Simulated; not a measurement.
# Relaxation around Bi on the Na site in Na₃BrO

Bi on the Na site in Na₃BrO, a crystal with space group Pm3̄m: neutral, in a supercell of 60 atoms whose total spin moment was set to 2 μB. The atoms were relaxed with PBEsol.

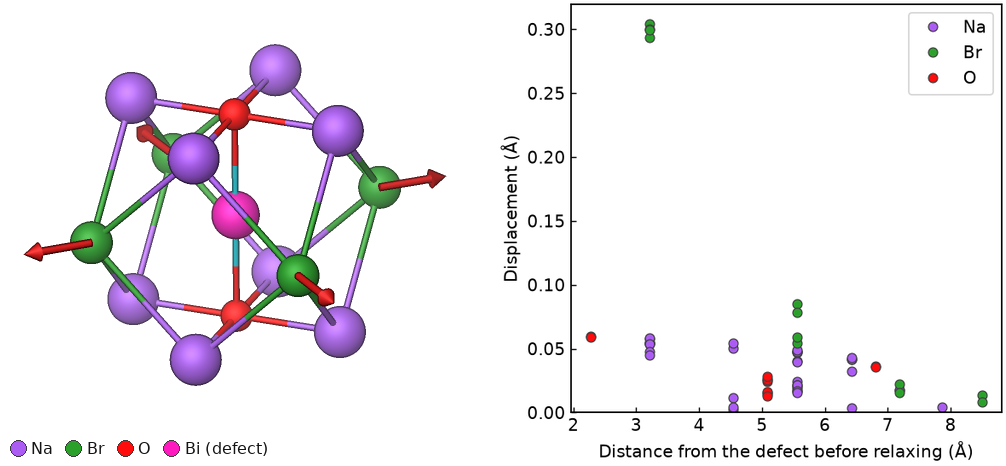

Left: the surroundings of the defect before relaxing, with arrows 5 times as long as the displacements. Right: how far each other atom moves.

The nearest neighbours of the Bi atom are two O. Their distance from it grows from 2.27 to 2.33 Å on average. The largest displacement of another atom is 0.30 Å; beyond 4.5 Å, half the shortest distance between a defect and its periodic image, no atom moves by more than 0.09 Å.

Run time: 2.8 min on 4 threads of Arm Neoverse V1, shared host (relaxation of atoms, PBEsol, spin-polarised, Na35BiBr12O12, 60 atoms, k-mesh 1×1×1, cutoff 420 eV).
